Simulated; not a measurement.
# O_N in AlN (P6_3mc), charge −1, part 2 of 2

How does the lattice of AlN (P6_3mc) respond to O_N at charge −1, and which states lie at the filling edge? The model is a cell of 72 host atoms with 1 N taken out and 1 O put in.

Plane-wave PAW DFT, PBE; relaxation and single points of a defect supercell at fixed charge in a uniform background.

So far: The structure; Relaxing the atoms, PBE.

### Step 2. Relaxing the atoms, PBE (continued)

Level of this step: plane-wave PAW DFT, PBE; relaxation of all atoms of a defect supercell at fixed charge in a uniform background; PAW set soft_1.

The steps of the relaxation:

```csv
step,energy less that of the first step (eV),largest force component (eV/Å)
1,0.0000,2.0248
2,-1.1260,1.1734
3,-1.7228,0.0308
4,-1.7228,0.0308
5,-1.7237,0.0026
```

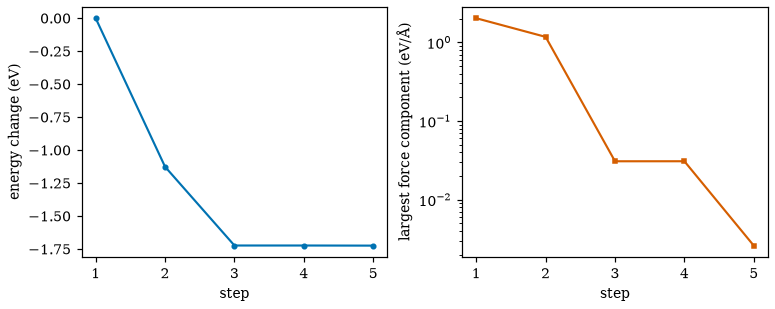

Energy and largest force along the relaxation.

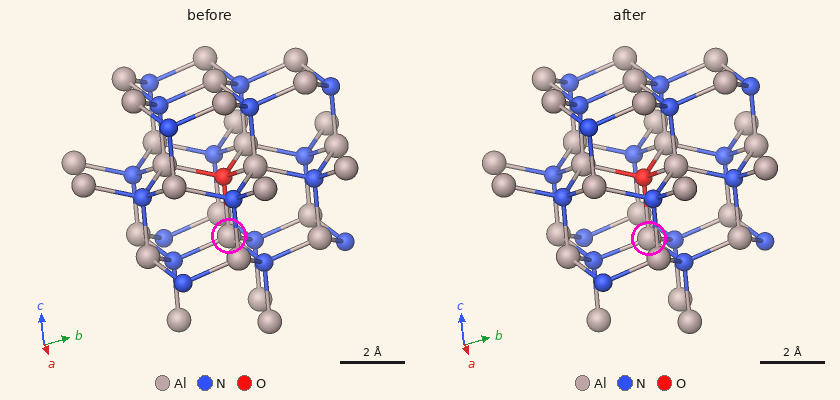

Before and after: the atoms that start within 5 Å of the centre. Al33, which moves most, is ringed if it is among them.

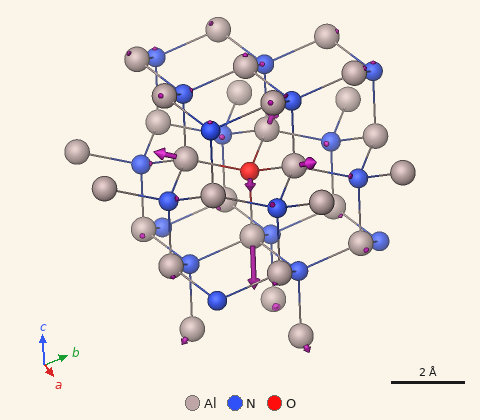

Displacements in the relaxation from the typed sites near the centre, exaggerated, the mean shift taken out; the longest in the cell stands for 0.09 Å.

The atoms that moved most (Å, from the sites as typed, ahead of the random displacement, the mean shift of all atoms taken out):

```csv
atom,dx,dy,dz,length
Al33,0.000,0.000,-0.088,0.088
Al34,-0.038,0.022,0.015,0.046
Al58,0.038,0.022,0.016,0.046
Al26,0.000,-0.044,0.016,0.046
O35,0.000,0.000,-0.027,0.027
Al30,0.000,-0.010,-0.013,0.017
Al38,-0.009,0.005,-0.013,0.017
Al62,0.009,0.005,-0.013,0.017
```

The largest force component ends at 0.0026 eV/Å, within the tolerance of 0.01 eV/Å. The energy fell by 1.72 eV, counted from the randomly displaced start.

Neighbours of O35 at the end:

```csv
atom,distance (Å)
Al26,1.957
Al34,1.957
Al58,1.957
Al33,1.975
N60,3.070
N36,3.070
N28,3.070
N32,3.112
N40,3.112
N64,3.112
N3,3.122
N11,3.123
N27,3.123
N59,3.123
N43,3.123
N67,3.123
```

### Step 3. Single point on the relaxed structure

The relaxed structure is kept and the sampling changed to a 2×2×2 shifted mesh. This run also reports how far each state near the gap is spread.

The sampling is now a 2×2×2 shifted mesh.

Input file qm1.point/input.yaml:

```yaml
crystal:
  checkpoint: "../qm1.relax_smeared.run"
  host: checkpoint
total_charge: -1
basis:
  ecutwfc: 420
  xc_grid: 2
hamiltonian:
  xc: pbe
  pseudopotentials: { kind: paw, paw: { folder: soft_1 } }
kpoints:
  mp_grid: { grid: [2, 2, 2], shift: [0.5, 0.5, 0.5] }
scf:
  occupations: { method: fermi_dirac, width: 0.01 }
  max_iter: 60
output:
  forces: true
  eigenvalues: true
  charged_corrections:
    epsilon: [4.49, 4.49, 4.72]
    static_epsilon: [8.15, 8.15, 9.65]
    defect_position: [0.555556, 0.444444, 0.440382]
  eigenstates: { localisation: true }
  populations: true
  band_densities: [{ bands: [v1, v1] }, { bands: [c1, c1] }]
  write_density: true
  write_potential: true
  volumetric_format: npy
checkpoint:
  read: "../qm1.relax_smeared.run"
  write: "../qm1.point.run"
  compress: false
  write_wavefunctions: false
  write_every: 100000
```

Started as:

```console
> dft run input.yaml --threads 4 --pin off --max-ram 7536MiB --backend cpu --events-out ev --progress --plain --runs-dir out
```

Numbers of over 12 decimals in the logs are rounded to 6 here.

The log of the run:

```text
[...]
Warning: at least one further symmetry operation maps every atom of the structure, as the run holds it, onto an atom to within 2.05e-5 (fractional), and is not used: no operation is sought that the atoms, as the run holds them, miss by more than 2.00e-5, [...]
crystal.checkpoint: the structure is that of <dir>, a `relax` run, at its step 5: its result, under pbe at a charge of -1 e; 72 atoms read, 0 with a starting moment; crystal.structure_sha256 for this input is
[...]
Crystal: 72 atoms, lattice volume = 766.132 Å³
Basis set: ecut = 420 eV, 14913 PW (Γ), exchange–correlation on 128×128×144 points (8 copies of the dense FFT grid, shifted against one another)
Bands: 217, of which v1, the nominal top of the filled ones, is band 145 counted from 1 (144 counted from 0)
Symmetry: 1 space group operations
[...]
k-points: 4 of 8 (time reversal used)
[...]
Stability of the state it starts from, as read at its close in the unpolarized treatment: not read negative (Ritz values of 1 − χ₀K, real part plus size of imaginary part, from 1.0 to 1.5, by its mixing steps under no symmetry)
[...]
iter 1 solved again at ethr=1.37e-4 eV; its pass at ethr=3.10e-3 eV (dr2=3.99e-1 eV) is discarded
[...]
SCF iter   8: F=-33442.400210 eV  HF=-33442.400210 eV  |F-HF|=1.58e-8  |Δ(HF+E_count)|=   1.89e-7  Δρ=3.30e-6  dr2=6.70e-8  ethr=3.45e-11  ⟨swp⟩=15.2  Hψ=6846  notcnv=0
SCF 1 converged in 8 iterations: F = -33442.400210 eV  dr2 = 6.70e-8
[...]
SCF converged after 8 iterations
Free energy (F): -33442.400210 eV
[...]
Internal energy: -33442.399614 eV  (E = F + TS)
E sigma→0 (E₀):  -33442.399912 eV
Entropy (-TS):   -0.000595 eV (-0.008 meV/atom)
Fermi energy:    11.870238 eV
[...]
--- Forces (eV/Å), atoms counted from 1 ---
  atom   1  Al     0.08514718     0.07131156     0.10604465
  atom   2  Al     0.08811517     0.12260799     0.04510656
  [... 23 atoms left out ...]
  atom  26  Al     0.10408395     0.49645510     0.08957292
  [... 1 atom left out ...]
  atom  28  N     -0.03021158    -0.18668883    -0.33618840
  [... 3 atoms left out ...]
  atom  32  N     -0.03396901    -0.29272866     0.28818449
  atom  33  Al     0.02259992    -0.01286712     0.44362893
  atom  34  Al     0.39888234    -0.22938635     0.04027412
  atom  35  O     -0.03734415     0.02200966    -0.29055219
  [... 4 atoms left out ...]
  atom  40  N     -0.23465539     0.13373112     0.26299587
  [... 17 atoms left out ...]
  atom  58  Al    -0.37741637    -0.33987518     0.08999283
  [... 1 atom left out ...]
  atom  60  N      0.14787512     0.11984902    -0.33526435
  [... 3 atoms left out ...]
  atom  64  N      0.23612450     0.17550652     0.28789032
  [... 8 atoms left out ...]
  max |Σ_I F_I| component: 7.50e-5 eV/Å
[...]
F Makov-Payne    = n/a  (the rows are of the electrons' constant alone; dft place-levels tells what screens the charge)
[...]
--- Band table (eV) ---
[...]
[... further k-points left out ...]
--- Löwdin populations: 72 sites ---
  site symbol       q [e]
     0     Al      1.9440
     1     Al      1.9487
  [... 23 atoms left out ...]
    25     Al      1.9684
  [... 1 atom left out ...]
    27      N      6.0217
  [... 3 atoms left out ...]
    31      N      6.0172
    32     Al      1.9495
    33     Al      1.9639
    34      O      6.7911
  [... 4 atoms left out ...]
    39      N      6.0206
  [... 17 atoms left out ...]
    57     Al      1.9685
  [... 1 atom left out ...]
    59      N      6.0217
  [... 3 atoms left out ...]
    63      N      6.0172
  [... 8 atoms left out ...]
  spilling = 0.007837 (of n_electrons = 290.000000)
--- Band densities, each state counted as filled ---
  window                                       electrons  max residual (eV)  cut levels
  bands: [v1, v1]                               2.000000             3.5e-9           0
  bands: [c1, c1]                               2.000000             3.6e-5           0
```

It took 49 s on 4 threads of Arm Neoverse V2, shared host; peak memory 3.1 GiB; 3.1 min of CPU time.

Reading the cycles: dr2 is the Hartree energy of the density residual (eV), the measure of convergence; HF is the Harris–Foulkes estimate of the energy, which meets the free energy F at convergence.

Under PBE at a 2×2×2 shifted mesh the largest force component on this structure is 0.50 eV/Å, so it isn't at rest in these settings.

States next to the filling edge at the first k-point, on the run's own zero (eigenstates.tsv). The participation number counts the atoms that a state is spread over, of 72; bands count from 0.

```csv
spin,band,energy (eV),occupation,participation,largest share on,share
both,139,6.355,2.00,42.8,N40,0.04
both,140,6.532,2.00,43.8,N23,0.04
both,141,6.539,2.00,38.1,N39,0.06
both,142,6.598,2.00,36.3,N48,0.04
both,143,6.698,2.00,43.5,N24,0.03
both,144,11.817,1.99,36.3,O35,0.09
both,145,12.101,0.00,69.2,Al18,0.02
both,146,12.105,0.00,65.6,N39,0.02
both,147,12.335,0.00,65.4,Al34,0.03
both,148,12.435,0.00,64.8,Al50,0.03
both,149,12.464,0.00,68.3,Al34,0.02
```

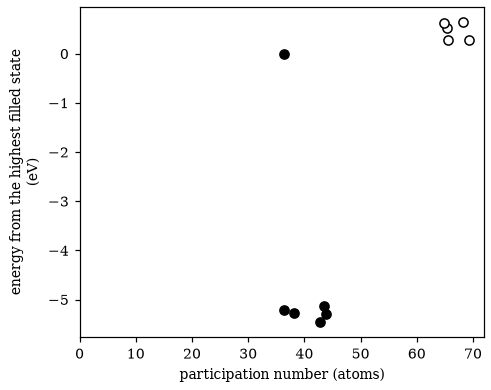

States next to the filling edge at the first k-point: energy against spread. Filled marks are occupied, open marks empty.

Under PBE at the first k-point of a 2×2×2 shifted mesh, the highest filled state is spread over 36 of 72 atoms, and the lowest empty one, 0.28 eV above it, is spread over 69 of 72 atoms.

Valence electrons by atom (Löwdin), nearest atoms first, with the excess over far atoms of the same element, which can also hold differences between inequivalent host sites (the log counts sites from 0):

```csv
atom,distance from the centre (Å),electrons,excess
O35,0.03,6.791,-
Al58,1.94,1.968,0.019
Al26,1.94,1.968,0.019
Al34,1.95,1.964,0.014
Al33,2.01,1.949,0.000
N64,3.08,6.017,-0.003
N32,3.09,6.017,-0.003
N40,3.09,6.021,0.001
```

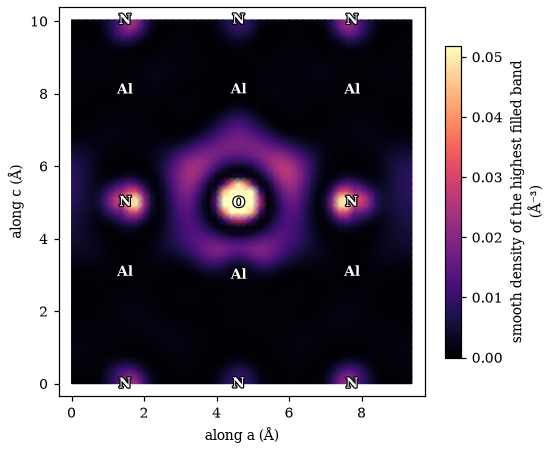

Smooth density of the highest filled band in the ac plane at fractional y = 0.444, through the centre, with atoms of Al and N and O within 0.45 Å of it.

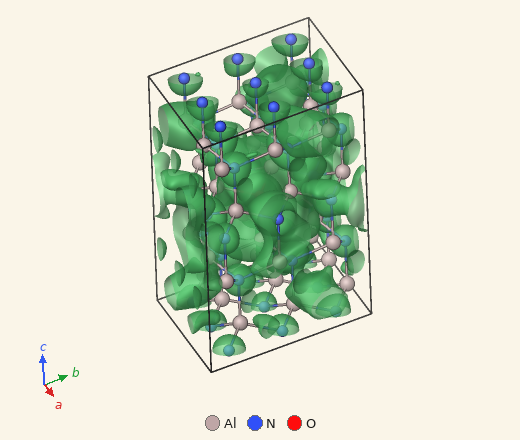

Surface of smooth density of the highest filled band = 0.0025 Å⁻³, which holds about 70 % of the integral of its size.

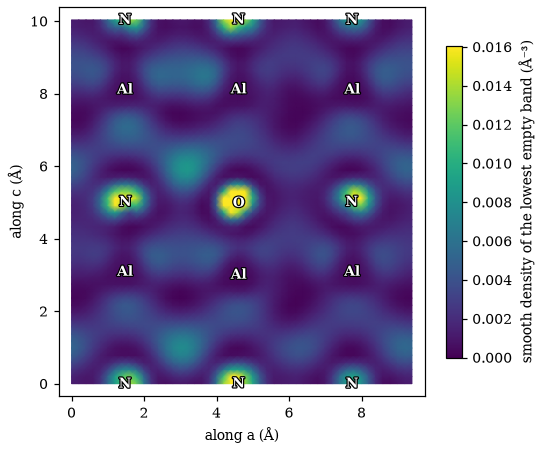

Smooth density of the lowest empty band in the ac plane at fractional y = 0.444, through the centre, with atoms of Al and N and O within 0.45 Å of it.

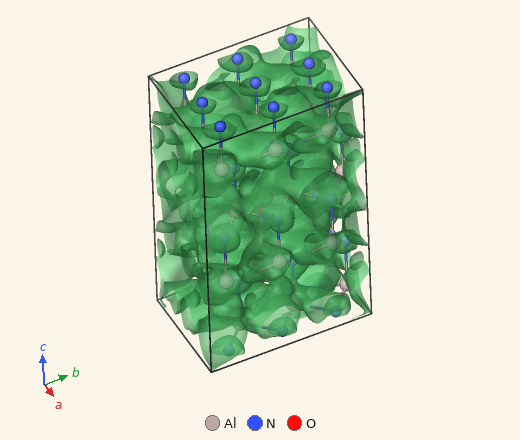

Surface of smooth density of the lowest empty band = 0.0024 Å⁻³, which holds about 70 % of the integral of its size.

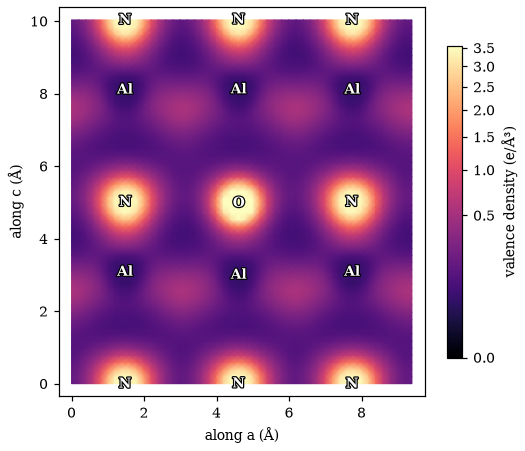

Valence density in the ac plane at fractional y = 0.444, through the centre, with atoms of Al and N and O within 0.45 Å of it. It is the smooth field of the valence electrons, not physical close to the nuclei. The colour scale is stretched toward low values.

From the caveats of place-levels on the PBE run of this state at a 2×2×2 shifted mesh, each cut to its opening words:

- charge −1: it parts from the run at its places by a charge that spreads by about 2.4 Å along one vector (1.4 Å or more is wide), by its potential at epsilon [4.49, 4.49, [...]
- charge −1: the host's ions (past the first shell or, of a walk that freed a part, those that it held) aren't shown at rest: they stand up to 0.015 Å off their sites, 0.25 [...]

### Step 4. Outcome

| Property | Result |
| --- | --- |
| charge | −1 |
| total moment | none, the run has no spin polarisation |
| energy gained in the first finished relaxation of this state as set up | 1.72 eV, from the randomly displaced start |
| largest displacement from the ideal sites | 0.09 Å |
| neighbours of O35 | Al 1.96, Al 1.96, Al 1.96, Al 1.98, N 3.07, N 3.07, N 3.07, N 3.11, N 3.11, N 3.11, N 3.12, N 3.12, N 3.12, N 3.12 Å |
| move of O35 off its site | 0.03 Å |
| highest filled state at the first k-point | spread over 36 of 72 atoms |
| lowest empty state at the first k-point | 0.28 eV above it, spread over 69 of 72 atoms |

What this shows: At charge −1 the cell relaxes by 1.72 eV from its start (a figure that depends in part on that start) in its first finished relaxation; after the last one (PBE) atoms stand up to 0.09 Å from the ideal sites; at the first k-point the highest filled state is spread over 36 of 72 atoms and the lowest empty one lies 0.28 eV above it. place-levels (PBE) holds charge −1 at 0 μB. The energy fell by 1.724 eV from the randomly displaced start; against the sites as typed, Al33 ends farthest off, by 0.09 Å, once the mean shift is taken out. Against a neutral run at the same places, place-levels reads the difference in charge as wide (2.43 Å where it is widest against the cell, wide from 1.41 Å); the carrier so read can be that of either run. What this leaves open: PBE makes the gap too small and tends to spread out bound carriers; force components of up to 0.50 eV/Å remain in a run at the final settings.

[Logs are printed without paths, hosts, clocks, repeated set-up lines and the standing remarks that a program may print on its own settings, such as how far it seeks lower states.]

[Hosts, paths, dates, database ids (printed as entryN), source tags and the programs' standing remarks are cut or masked in the printed files.]

[A defect's name tells the site on which it was built; relaxed atoms can leave that site.]

[For some hosts the program warned that the k-mesh of the response run may be too coarse for force constants and the static dielectric constant; such warnings are not shown here.]
